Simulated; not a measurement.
# Na2Au: which structure is lowest

2 trial structures of Na2Au are relaxed, then compared.

Computed with an electronic-structure code (DFT PBE, scalar-relativistic, plane waves, PAW, unless a step's input says otherwise).

1 further run of the same task is left out (it didn't finish).

## 1. The starting structure

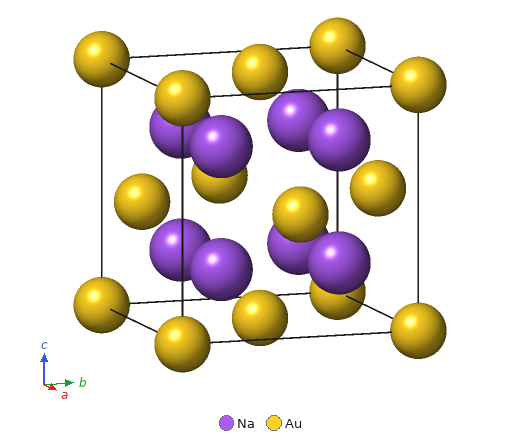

Start, viewed slightly off an axis; sodium purple, gold amber. Atoms on the faces are drawn again on the opposite ones. The cell drawn here is the conventional one.

Coordinates:

```
Na Au
1.0
     0.00000    3.35037    3.35037
     3.35037    0.00000    3.35037
     3.35037    3.35037    0.00000
Na Au
2 1
Direct
  0.25000 0.25000 0.25000
  0.75000 0.75000 0.75000
  0.00000 0.00000 0.00000
```

This is candidate A: anti-fluorite type (Fm-3m, No. 225).

## 2. Probe: one point at the start (candidate A)

input.yaml reads:

```yaml
crystal:
  lattice:
    - [0.0, 3.3503652571, 3.3503652571]
    - [3.3503652571, 0.0, 3.3503652571]
    - [3.3503652571, 3.3503652571, 0.0]
  atoms:
    - { symbol: Na, position: [0.25, 0.25, 0.25] }
    - { symbol: Na, position: [0.75, 0.75, 0.75] }
    - { symbol: Au, position: [0.0, 0.0, 0.0] }
basis:
  ecutwfc: 420
kpoints:
  mp_grid: { grid: [6, 6, 6] }
hamiltonian:
  xc: pbe
scf:
  occupations: { method: gaussian, width: 0.1 }
  lower_state_search: "off"
output:
  forces: true
  stress: true
  eigenvalues: true
```

On the command line:

```sh
> dft run input.yaml --threads 1 --pin off --max-ram 2560MiB --backend cpu --events-out ev --progress --plain --runs-dir out
```

Output, shortened:

```text
Warning: RAYON_NUM_THREADS=1 ignored (pool sized by the plan → 1); use --threads N
[...]
Pseudopotentials: kind: paw
Pseudopotential: Na, paw, valence charge 9, recommended cutoff 420 eV (normal), Na.paw
Pseudopotential: Au, paw, valence charge 19, recommended cutoff 420 eV (normal), Au.paw
Functional definition: PBE
[...]
Crystal: 3 atoms, lattice volume = 75.215 Å³
Basis set: ecut = 420 eV, 1459 PW (Γ), exchange–correlation on 64×64×64 points (8 copies of the dense FFT grid, shifted against one another)
Bands: 23, of which v1, the nominal top of the filled ones, is band 19 counted from 1 (18 counted from 0)
Symmetry: 48 space group operations
Space group: Fm-3m (ITA 225), of the structure as read, at distance tolerance 4.2e-5 Å
[...]
SCF iter   7: F=-16122.610122 eV  HF=-16122.610122 eV  |F-HF|=8.85e-9  |Δ(HF+E_count)|=   3.77e-7  Δρ=2.80e-6  dr2=8.83e-9  ethr=2.70e-10  ⟨swp⟩=6.0  Hψ=1445  notcnv=0
[...]
SCF converged after 7 iterations
Free energy (F): -16122.610122 eV
[...]
E sigma→0 (E₀):  -16122.605596 eV
Entropy (-TS):   -0.009052 eV (-3.017 meV/atom)
Fermi energy:    6.395493 eV
[...]
--- Forces (eV/Å), atoms counted from 1 ---
  atom   1  Na     0.00000000     0.00000000     0.00000000
  atom   2  Na    -0.00000000     0.00000000     0.00000000
  atom   3  Au    -0.00000000     0.00000000    -0.00000000
[...]
--- Stress (GPa, compression-positive) ---
        3.773789      -0.000000      -0.000000
        0.000000       3.773789       0.000000
       -0.000000       0.000000       3.773789
  P = ⅓ Tr σ = 3.7738 GPa (37.738 kbar)
--- Band table (eV; the first three rows and the last of 16) ---
[... band rows left out ...]
[...]
```

Wall time 1.6 s (1 thread of Intel Xeon Platinum 8375C at 2.90GHz (Ice Lake), shared host); peak memory 0.37 GiB.

The probe gives pressure 3.8 GPa, largest force 0.00 eV/Å, gap on this mesh none (metal). By this gap the next run takes a mesh of 12×12×12.

## 3. The relaxation (candidate A)

Changes to input.yaml since step 2:

```diff
@@ -12,3 +12,3 @@
 kpoints:
-  mp_grid: { grid: [6, 6, 6] }
+  mp_grid: { grid: [12, 12, 12] }
 hamiltonian:
@@ -17,3 +17,2 @@
   occupations: { method: gaussian, width: 0.1 }
-  lower_state_search: "off"
 output:
@@ -22 +21,6 @@
   eigenvalues: true
+relax:
+  adjacent_minimum: "off"
+  f_tol: 0.01
+  max_steps: 80
+  cell: { stress_tol: 0.05 }
```

On the command line:

```sh
> dft run input.yaml --threads 1 --pin off --max-ram 2560MiB --backend cpu --events-out ev --progress --plain --runs-dir out
```

Output:

```text
Warning: RAYON_NUM_THREADS=1 ignored (pool sized by the plan → 1); use --threads N
Engine: dft, x86_64-unknown-linux-gnu
[... 4 set-up lines as earlier in the session ...]
  parameter kappa = 0.804
  parameter beta = 0.06672455060314922
  exchange = pbe_x(kappa = kappa, mu = beta*pi^2/3)
  correlation = pbe_c(beta = beta)
Crystal: 3 atoms, lattice volume = 75.215 Å³
Basis set: ecut = 420 eV, 1459 PW (Γ), exchange–correlation on 64×64×64 points (8 copies of the dense FFT grid, shifted against one another)
Bands: 23, of which v1, the nominal top of the filled ones, is band 19 counted from 1 (18 counted from 0)
[... 2 set-up lines as earlier in the session ...]
k-points: 72 of 1728
Non-local potential: Na, projectors of the file, l = 0: 3, l = 1: 2, l = 2: 1
Non-local potential: Au, projectors of the file, l = 0: 3, l = 1: 2, l = 2: 2, l = 3: 1
PAW form: soft (Blöchl's): semilocal exchange-correlation on the pseudo side does not see the compensation charge
PAW one-centre angular grid: Na, 110 points (default); XC on 64 Gauss nodes
PAW one-centre angular grid: Au, 590 points (default); XC on 64 Gauss nodes
Initial density: superposition of atomic densities (neutral atoms: chi_scale 0, normalization atom), corrected by the library's trained network
Initial wavefunctions: pseudopotential atomic-orbital guess
Functional: x = pbe(κ = 0.804, μ = 0.2195149727645171), c = pbe(β = 0.06672455060314922)
SCF iter   1: F=—  HF=-16122.611577 eV  |F-HF|=—  |Δ(HF+E_count)|=         —  Δρ=2.69e-3  dr2=1.24e-2  ethr=1.77e-3  ⟨swp⟩=5.4  Hψ=6446  notcnv=0
preconditioner: auto → LDOS  [metal: Δε(μ)=0.056 eV  Ē_g=7.553 eV  σ=0.100 eV  W_gap=0.31  n_scr=14 (ndim 8)  ℏωp=15.4 eV  f_vac=0.098  D(μ)=1.51/eV (n_scr^D=14)  β→1.0]
SCF iter   2: F=—  HF=-16122.610640 eV  |F-HF|=—  |Δ(HF+E_count)|=   9.36e-4  Δρ=3.06e-3  dr2=6.70e-3  ethr=3.36e-5  ⟨swp⟩=2.0  Hψ=2699  notcnv=0
SCF iter   3: F=—  HF=-16122.609255 eV  |F-HF|=—  |Δ(HF+E_count)|=   1.39e-3  Δρ=7.68e-4  dr2=8.91e-4  ethr=1.81e-5  ⟨swp⟩=2.1  Hψ=2881  notcnv=0
SCF iter   4: F=—  HF=-16122.609120 eV  |F-HF|=—  |Δ(HF+E_count)|=   1.35e-4  Δρ=2.04e-4  dr2=6.70e-5  ethr=2.41e-6  ⟨swp⟩=2.0  Hψ=2038  notcnv=0
SCF iter   5: F=—  HF=-16122.609032 eV  |F-HF|=—  |Δ(HF+E_count)|=   8.85e-5  Δρ=7.77e-5  dr2=4.08e-6  ethr=1.81e-7  ⟨swp⟩=2.0  Hψ=2529  notcnv=0
SCF iter   6: F=—  HF=-16122.609032 eV  |F-HF|=—  |Δ(HF+E_count)|=   3.20e-7  Δρ=1.72e-5  dr2=2.66e-7  ethr=1.10e-8  ⟨swp⟩=2.0  Hψ=2671  notcnv=0
SCF iter   7: F=-16122.609032 eV  HF=-16122.609032 eV  |F-HF|=1.09e-8  |Δ(HF+E_count)|=   3.76e-7  Δρ=3.18e-6  dr2=9.83e-9  ethr=2.70e-10  ⟨swp⟩=6.2  Hψ=6444  notcnv=0
SCF 1 converged in 7 iterations: F = -16122.609032 eV  dr2 = 9.83e-9
relax step   1: F+E_penalty+E_count = -16122.60903232 eV  Δ(F+E_penalty+E_count) = +0.000e0 eV  max|allowed force component| = 7.710e-19 eV/Å  Δτ_max = 0.0000 Å  P = +3.766 GPa  Ω = 75.215 Å³  (7 SCF iters, dr2 threshold 1.00e-7 eV, accepted)
Crystal: 3 atoms, lattice volume = 82.626 Å³
Basis set: ecut = 420 eV, 1639 PW (Γ), exchange–correlation on 64×64×64 points (8 copies of the dense FFT grid, shifted against one another)
Initial density: handed on by an earlier stage of this run
Initial wavefunctions: those handed on with the density
iter 1 solved again at ethr=2.56e-4 eV; its pass at ethr=3.10e-3 eV (dr2=9.46e-2 eV) is discarded
SCF iter   1: F=—  HF=-16122.751475 eV  |F-HF|=—  |Δ(HF+E_count)|=         —  Δρ=7.77e-3  dr2=9.95e-2  ethr=2.56e-4  ⟨swp⟩=1.0  Hψ=8194  notcnv=0
preconditioner: auto → LDOS  [metal: Δε(μ)=0.043 eV  Ē_g=7.485 eV  σ=0.100 eV  W_gap=0.23  n_scr=14 (ndim 8)  ℏωp=14.7 eV  f_vac=0.116  D(μ)=1.77/eV (n_scr^D=14)  β→1.0]
SCF iter   2: F=—  HF=-16122.741456 eV  |F-HF|=—  |Δ(HF+E_count)|=   1.00e-2  Δρ=1.05e-2  dr2=9.52e-2  ethr=2.56e-4  ⟨swp⟩=2.0  Hψ=3242  notcnv=0
SCF iter   3: F=—  HF=-16122.717986 eV  |F-HF|=—  |Δ(HF+E_count)|=   2.35e-2  Δρ=1.35e-3  dr2=1.32e-3  ethr=2.56e-4  ⟨swp⟩=2.0  Hψ=2976  notcnv=0  defer=23
SCF iter   4: F=—  HF=-16122.717953 eV  |F-HF|=—  |Δ(HF+E_count)|=   3.38e-5  Δρ=4.96e-4  dr2=1.63e-4  ethr=3.56e-6  ⟨swp⟩=2.0  Hψ=2777  notcnv=0  defer=23
SCF iter   5: F=—  HF=-16122.717880 eV  |F-HF|=—  |Δ(HF+E_count)|=   7.24e-5  Δρ=1.63e-4  dr2=1.93e-5  ethr=4.40e-7  ⟨swp⟩=2.1  Hψ=2551  notcnv=0  defer=23
SCF iter   6: F=—  HF=-16122.717894 eV  |F-HF|=—  |Δ(HF+E_count)|=   1.35e-5  Δρ=3.45e-5  dr2=8.90e-7  ethr=5.22e-8  ⟨swp⟩=2.0  Hψ=2554  notcnv=0  defer=23
SCF iter   7: F=-16122.717895 eV  HF=-16122.717895 eV  |F-HF|=1.09e-8  |Δ(HF+E_count)|=   1.47e-6  Δρ=6.50e-6  dr2=5.01e-8  ethr=8.11e-10  ⟨swp⟩=6.6  Hψ=6636  notcnv=0
SCF 2 converged in 7 iterations: F = -16122.717895 eV  dr2 = 5.01e-8
relax step   2: F+E_penalty+E_count = -16122.71789504 eV  Δ(F+E_penalty+E_count) = -1.089e-1 eV  max|allowed force component| = 2.737e-17 eV/Å  Δτ_max = 0.0000 Å  P = +1.172 GPa  Ω = 82.626 Å³  energy of the carried Pulay correction = -6.772e-4 eV  (7 SCF iters, dr2 threshold 3.00e-7 eV, accepted)
Crystal: 3 atoms, lattice volume = 86.474 Å³
Basis set: ecut = 420 eV, 1687 PW (Γ), exchange–correlation on 64×64×64 points (8 copies of the dense FFT grid, shifted against one another)
iter 1 solved again at ethr=6.35e-5 eV; its pass at ethr=3.10e-3 eV (dr2=2.35e-2 eV) is discarded
SCF iter   1: F=—  HF=-16122.742120 eV  |F-HF|=—  |Δ(HF+E_count)|=         —  Δρ=3.75e-3  dr2=2.47e-2  ethr=6.35e-5  ⟨swp⟩=1.0  Hψ=8020  notcnv=0
preconditioner: auto → LDOS  [metal: Δε(μ)=0.045 eV  Ē_g=7.170 eV  σ=0.100 eV  W_gap=0.24  n_scr=14 (ndim 8)  ℏωp=14.4 eV  f_vac=0.126  D(μ)=1.83/eV (n_scr^D=14)  β→1.0]
SCF iter   2: F=—  HF=-16122.739824 eV  |F-HF|=—  |Δ(HF+E_count)|=   2.30e-3  Δρ=5.07e-3  dr2=2.33e-2  ethr=6.35e-5  ⟨swp⟩=2.0  Hψ=3242  notcnv=0
SCF iter   3: F=—  HF=-16122.733952 eV  |F-HF|=—  |Δ(HF+E_count)|=   5.87e-3  Δρ=6.51e-4  dr2=3.26e-4  ethr=6.29e-5  ⟨swp⟩=2.0  Hψ=2571  notcnv=0
SCF iter   4: F=—  HF=-16122.733941 eV  |F-HF|=—  |Δ(HF+E_count)|=   1.10e-5  Δρ=2.34e-4  dr2=4.22e-5  ethr=8.80e-7  ⟨swp⟩=2.0  Hψ=2802  notcnv=0
SCF iter   5: F=—  HF=-16122.733872 eV  |F-HF|=—  |Δ(HF+E_count)|=   6.91e-5  Δρ=8.02e-5  dr2=5.33e-6  ethr=1.14e-7  ⟨swp⟩=2.0  Hψ=2530  notcnv=0
SCF iter   6: F=-16122.733876 eV  HF=-16122.733875 eV  |F-HF|=3.41e-7  |Δ(HF+E_count)|=   3.16e-6  Δρ=1.76e-5  dr2=2.07e-7  ethr=8.11e-10  ⟨swp⟩=4.0  Hψ=7135  notcnv=0
SCF 3 converged in 6 iterations: F = -16122.733876 eV  dr2 = 2.07e-7
relax step   3: F+E_penalty+E_count = -16122.73387562 eV  Δ(F+E_penalty+E_count) = -1.598e-2 eV  max|allowed force component| = 2.313e-17 eV/Å  Δτ_max = 0.0000 Å  P = +0.220 GPa  Ω = 86.474 Å³  energy of the carried Pulay correction = -1.005e-3 eV  (6 SCF iters, dr2 threshold 3.00e-7 eV, accepted)
Crystal: 3 atoms, lattice volume = 87.416 Å³
iter 1 solved again at ethr=2.29e-6 eV; its pass at ethr=3.10e-3 eV (dr2=8.48e-4 eV) is discarded
SCF iter   1: F=—  HF=-16122.735031 eV  |F-HF|=—  |Δ(HF+E_count)|=         —  Δρ=9.08e-4  dr2=1.45e-3  ethr=2.29e-6  ⟨swp⟩=2.3  Hψ=7644  notcnv=0
eigensolver tolerance schedule calibrated: the retry pair's looser diagonalisation under-reported the residual by θ = 0.42 (0.13/decade); ethr = c·dr2/N_el runs at the constant in force after the calibration composes with the one it found (an armed cap, an earlier calibration), c = 5.6e-2
preconditioner: auto → LDOS  [metal: Δε(μ)=0.048 eV  Ē_g=7.031 eV  σ=0.100 eV  W_gap=0.26  n_scr=14 (ndim 8)  ℏωp=14.3 eV  f_vac=0.126  D(μ)=1.83/eV (n_scr^D=14)  β→1.0]
SCF iter   2: F=—  HF=-16122.734921 eV  |F-HF|=—  |Δ(HF+E_count)|=   1.10e-4  Δρ=1.24e-3  dr2=1.42e-3  ethr=2.21e-6  ⟨swp⟩=2.0  Hψ=2920  notcnv=0
SCF iter   3: F=—  HF=-16122.734558 eV  |F-HF|=—  |Δ(HF+E_count)|=   3.63e-4  Δρ=1.77e-4  dr2=2.27e-5  ethr=2.15e-6  ⟨swp⟩=2.0  Hψ=2912  notcnv=0
SCF iter   4: F=—  HF=-16122.734493 eV  |F-HF|=—  |Δ(HF+E_count)|=   6.56e-5  Δρ=5.72e-5  dr2=2.43e-6  ethr=3.45e-8  ⟨swp⟩=2.0  Hψ=2985  notcnv=0
SCF iter   5: F=—  HF=-16122.734493 eV  |F-HF|=—  |Δ(HF+E_count)|=   1.07e-7  Δρ=1.97e-5  dr2=3.42e-7  ethr=3.69e-9  ⟨swp⟩=2.2  Hψ=2873  notcnv=0
SCF iter   6: F=-16122.734493 eV  HF=-16122.734493 eV  |F-HF|=1.85e-8  |Δ(HF+E_count)|=   1.75e-7  Δρ=4.14e-6  dr2=1.41e-8  ethr=1.85e-10  ⟨swp⟩=5.0  Hψ=6373  notcnv=0
SCF 4 converged in 6 iterations: F = -16122.734493 eV  dr2 = 1.41e-8
relax step   4: F+E_penalty+E_count = -16122.73449284 eV  Δ(F+E_penalty+E_count) = -6.172e-4 eV  max|allowed force component| = 2.043e-17 eV/Å  Δτ_max = 0.0000 Å  P = +0.017 GPa  Ω = 87.416 Å³  energy of the carried Pulay correction = -1.082e-3 eV  (6 SCF iters, dr2 threshold 1.21e-7 eV, accepted)
Basis set: ecut = 420 eV, 1687 PW (Γ), exchange–correlation on 72×72×72 points (8 copies of the dense FFT grid, shifted against one another)
Initial wavefunctions: pseudopotential atomic-orbital guess (no wavefunctions were taken with the density)
iter 1 solved again at ethr=2.83e-7 eV; its pass at ethr=3.10e-3 eV (dr2=1.05e-4 eV) is discarded
SCF iter   1: F=—  HF=-16122.708260 eV  |F-HF|=—  |Δ(HF+E_count)|=         —  Δρ=9.54e-4  dr2=1.24e-4  ethr=2.83e-7  ⟨swp⟩=3.0  Hψ=10440  notcnv=0
preconditioner: auto → LDOS  [metal: Δε(μ)=0.046 eV  Ē_g=7.018 eV  σ=0.100 eV  W_gap=0.25  n_scr=14 (ndim 8)  ℏωp=14.3 eV  f_vac=0.122  D(μ)=1.82/eV (n_scr^D=14)  β→1.0]
SCF iter   2: F=—  HF=-16122.735568 eV  |F-HF|=—  |Δ(HF+E_count)|=   2.73e-2  Δρ=1.74e-4  dr2=6.25e-5  ethr=2.83e-7  ⟨swp⟩=2.6  Hψ=2612  notcnv=0
SCF iter   3: F=—  HF=-16122.735444 eV  |F-HF|=—  |Δ(HF+E_count)|=   1.25e-4  Δρ=1.04e-4  dr2=1.14e-5  ethr=1.69e-7  ⟨swp⟩=2.0  Hψ=2107  notcnv=0
SCF iter   4: F=—  HF=-16122.735410 eV  |F-HF|=—  |Δ(HF+E_count)|=   3.39e-5  Δρ=8.61e-5  dr2=7.85e-6  ethr=3.09e-8  ⟨swp⟩=2.0  Hψ=2007  notcnv=0
SCF iter   5: F=—  HF=-16122.735441 eV  |F-HF|=—  |Δ(HF+E_count)|=   3.14e-5  Δρ=6.45e-5  dr2=3.34e-7  ethr=2.12e-8  ⟨swp⟩=2.0  Hψ=2106  notcnv=0
SCF iter   6: F=—  HF=-16122.735524 eV  |F-HF|=—  |Δ(HF+E_count)|=   8.34e-5  Δρ=1.43e-5  dr2=5.48e-7  ethr=9.04e-10  ⟨swp⟩=2.0  Hψ=2710  notcnv=0
SCF iter   7: F=—  HF=-16122.735525 eV  |F-HF|=—  |Δ(HF+E_count)|=   2.14e-7  Δρ=1.71e-6  dr2=5.45e-9  ethr=9.04e-10  ⟨swp⟩=2.0  Hψ=2108  notcnv=0
SCF iter   8: F=—  HF=-16122.735525 eV  |F-HF|=—  |Δ(HF+E_count)|=   3.29e-9  Δρ=7.33e-7  dr2=1.58e-9  ethr=1.47e-11  ⟨swp⟩=2.0  Hψ=2132  notcnv=0
SCF iter   9: F=—  HF=-16122.735525 eV  |F-HF|=—  |Δ(HF+E_count)|=  4.77e-10  Δρ=2.46e-7  dr2=1.82e-10  ethr=4.26e-12  ⟨swp⟩=2.0  Hψ=1838  notcnv=0
SCF iter  10: F=-16122.735525 eV  HF=-16122.735525 eV  |F-HF|=5.46e-12  |Δ(HF+E_count)|=  6.91e-11  Δρ=3.28e-8  dr2=2.29e-12  ethr=1.00e-12  ⟨swp⟩=4.5  Hψ=6752  notcnv=0
the search or the solves at the SCF's close seem to have found levels that the self-consistency loop had missed (the run counts 1). By its estimate they hold under 1e-12 electrons; where the run keeps them, the occupations were computed again with them
SCF 5 converged in 10 iterations: F = -16122.735525 eV  dr2 = 2.29e-12
relax step   5: F+E_penalty+E_count = -16122.73552463 eV  Δ(F+E_penalty+E_count) = -1.032e-3 eV  max|allowed force component| = 2.082e-17 eV/Å  Δτ_max = 0.0000 Å  P = +0.032 GPa  Ω = 87.416 Å³  stress off target by 3.20e-2 GPa  SCF on the basis re-selected at this cell (its energy is not comparable with the rows above)  (10 SCF iters)
basis re-selected at this cell: Δ(F+E_penalty+E_count) = -1.032e-3 eV, ΔP = +0.015 GPa vs the last step (what re-selecting the basis moved, of the pressure what is left beyond the Pulay correction that the steps carried, after the strain that the cell walked since its last selection, with what the two solves' SCF thresholds leave and, on support functions, any second-order correction that the steps lacked; it is no measure of the basis error at this ecutwfc). The dense FFT grid was sized anew with the basis: this SCF ran on 36×36×36 points, the steps before it on 32×32×32, so part of this shift can come from that change (see relax.cell in the input reference). This SCF's stress stands 3.20e-2 GPa from its target on what of the cell is left free (relax.cell.stress_tol is 5.00e-2 GPa) and its largest allowed force component is 2.08e-17 eV/Å (relax.f_tol is 1.00e-2 eV/Å): within both
SCF converged after 10 iterations
Free energy (F): -16122.735525 eV
Harris-Foulkes:  -16122.735525 eV  (|F-HF|=5.46e-12)
Internal energy: -16122.726433 eV  (E = F + TS)
E sigma→0 (E₀):  -16122.730979 eV
Entropy (-TS):   -0.009091 eV (-3.030 meV/atom)
Fermi energy:    5.109041 eV
--- Per-component energies (eV) ---
  E_band       = -906.527589
  E_kinetic    = 848.588785
  E_local      = -5847.066481  (includes V_loc(G=0)·N_el)
  E_nonlocal   = 303.163199
  E_hartree    = 2303.207215
  E_xc         = -305.733911
  E_vxc        = -374.820798  (∫ρ·V_xc dr)
  E_paw        = -10233.331414  (= ΣΔE_a)
  E_vpaw       = -442.808114  (= ΣTr[D̂ρ^β])
  E_aug_tail   = 0.001368  (compensation charges beyond the density's cutoff)
  E_ewald      = -3191.555195
  E_smearing   = -0.009091  (= −TS)
  E_closure    = -0.000000  (closes the sum)
  Σ components = -16122.735525   (vs F -16122.735525, Δ=0.00e0)
--- Forces (eV/Å), atoms counted from 1 ---
  atom   1  Na     0.00000000     0.00000000    -0.00000000
  atom   2  Na    -0.00000000    -0.00000000     0.00000000
  atom   3  Au    -0.00000000     0.00000000    -0.00000000
  max |Σ_I F_I| component: 5.78e-18 eV/Å
--- Stress (GPa, compression-positive) ---
        0.032025       0.000000       0.000000
        0.000000       0.032025       0.000000
        0.000000       0.000000       0.032025
  P = ⅓ Tr σ = 0.0320 GPa (0.320 kbar)
--- Band table (eV; the first three rows and the last of 72) ---
  k-point 0: bands = ["-99.9595", "-51.4049", "-51.4049", "-51.4049", "-47.3220", "-47.3176", "-19.2582", "-19.2582", "-19.2582", "-19.2298", "-19.2298", "-19.2298", "0.2381", "1.3255", "1.3255", "1.3255", "1.4754", "1.4754", "9.1382", "9.1382", "9.1382", "10.0112", "11.8484"]
  k-point 1: bands = ["-99.9595", "-51.4050", "-51.4050", "-51.4050", "-47.3219", "-47.3177", "-19.2577", "-19.2577", "-19.2577", "-19.2305", "-19.2303", "-19.2303", "0.2979", "1.3238", "1.3306", "1.3306", "1.4748", "1.4748", "8.3427", "9.0784", "9.0784", "10.5092", "11.9706"]
  k-point 2: bands = ["-99.9595", "-51.4050", "-51.4050", "-51.4050", "-47.3217", "-47.3179", "-19.2564", "-19.2563", "-19.2563", "-19.2323", "-19.2317", "-19.2317", "0.4705", "1.3238", "1.3427", "1.3427", "1.4751", "1.4751", "7.2151", "8.9313", "8.9313", "10.6928", "12.1172"]
  k-point 71: bands = ["-99.9595", "-51.4050", "-51.4050", "-51.4050", "-47.3197", "-47.3197", "-19.2652", "-19.2637", "-19.2443", "-19.2443", "-19.2257", "-19.2251", "1.3258", "1.3258", "1.3691", "1.4834", "1.4916", "2.2726", "5.5516", "5.5516", "6.1394", "10.8172", "11.6495"]
--- Relaxed structure (4 steps of the walk, 4 accepted, 1 SCFs on fresh bases) ---
  F+E_penalty+E_count = -16122.73552463 eV   max|allowed force component| = 2.082e-17 eV/Å   (the final SCF, on the basis selected at the relaxed cell)
  cell:  # Å, volume = 87.4160 Å³
    - [-1.681472770855545e-33, 3.5225212130395773, 3.522521213039577]
    - [3.522521213039577, -1.0700281269080741e-33, 3.522521213039577]
    - [3.522521213039577, 3.5225212130395773, 6.41463530422127e-50]
  atoms:
    - { symbol: Na, position: [0.25, 0.25, 0.25] }
    - { symbol: Na, position: [0.7500000000000001, 0.7499999999999999, 0.75] }
    - { symbol: Au, position: [-1.502871951126673e-33, 1.7043659725972057e-33, 4.271393818196532e-34] }
```

Run time: 32 s. Hardware: 1 thread of Intel Xeon Platinum 8375C at 2.90GHz (Ice Lake), shared host; peak memory 0.48 GiB.

Step by step:

```csv
step,energy from step 1 (eV/cell),largest force component (eV/Å),pressure (GPa),volume (Å³)
1,0.0000,0.0000,3.77,75.22
2,-0.1089,0.0000,1.17,82.63
3,-0.1248,0.0000,0.22,86.47
4,-0.1255,0.0000,0.02,87.42
5,-0.1265,0.0000,0.03,87.42
```

Step 1 is the start. Step 5 repeats the geometry before it on a plane-wave basis chosen anew for that cell, so its energy need not be comparable with the rows above.

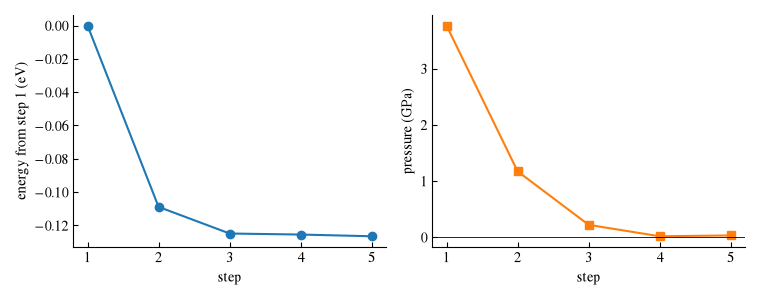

Energy and pressure along the relaxation.

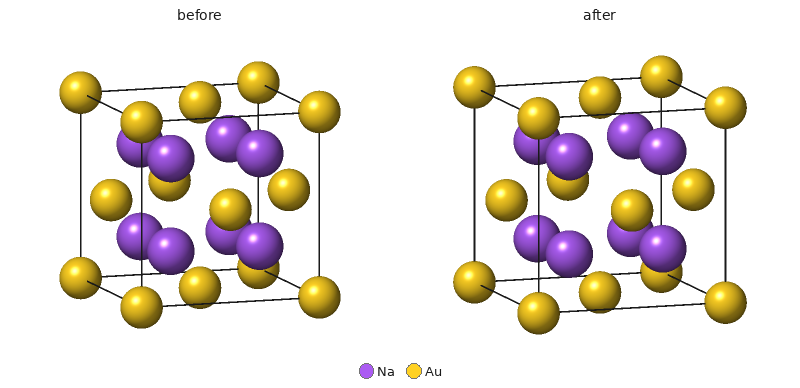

Before and after, at one scale.

Lengths and angles in the start's conventional setting:

|  | before | after | change |
| --- | --- | --- | --- |
| a (Å) | 6.701 | 7.045 | +5.1 % |
| b (Å) | 6.701 | 7.045 | +5.1 % |
| c (Å) | 6.701 | 7.045 | +5.1 % |
| volume (Å³/atom) | 25.07 | 29.14 | +16.2 % |
| shortest distance (Å) | 2.902 | 3.051 | +5.1 % |
| space group (0.01 Å) | Fm-3m | Fm-3m | same |

The run keeps the 48 symmetry operations of the start, so it could not have lowered the symmetry.

## 4. Candidate B: anti-anatase type (I4_1/amd, No. 141)

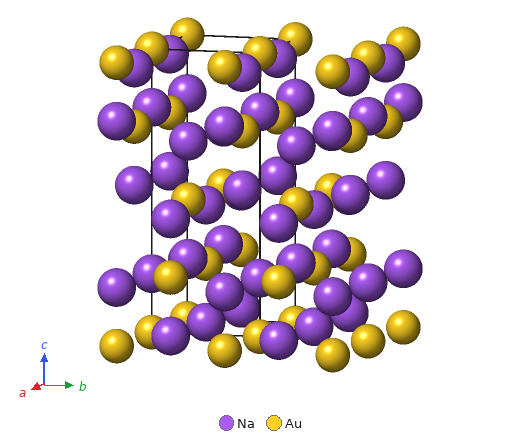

The start of candidate B, seen slightly off an axis (sodium purple, gold amber); 2×2×1 cells, with atoms on the faces drawn twice.

```xyz
6
Lattice="-2.4910 2.4910 6.2614 2.4910 -2.4910 6.2614 2.4910 2.4910 -6.2614" Properties=species:S:1:pos:R:3 pbc="T T T"
Na    0.0000    0.0000    2.5872
Na    0.0000    2.4910    5.7179
Na    0.0000    2.4910    0.5435
Na    0.0000    0.0000    9.9356
Au    0.0000    0.0000    0.0000
Au    0.0000    2.4910    3.1307
```

(Continued in part 2 of 3.)
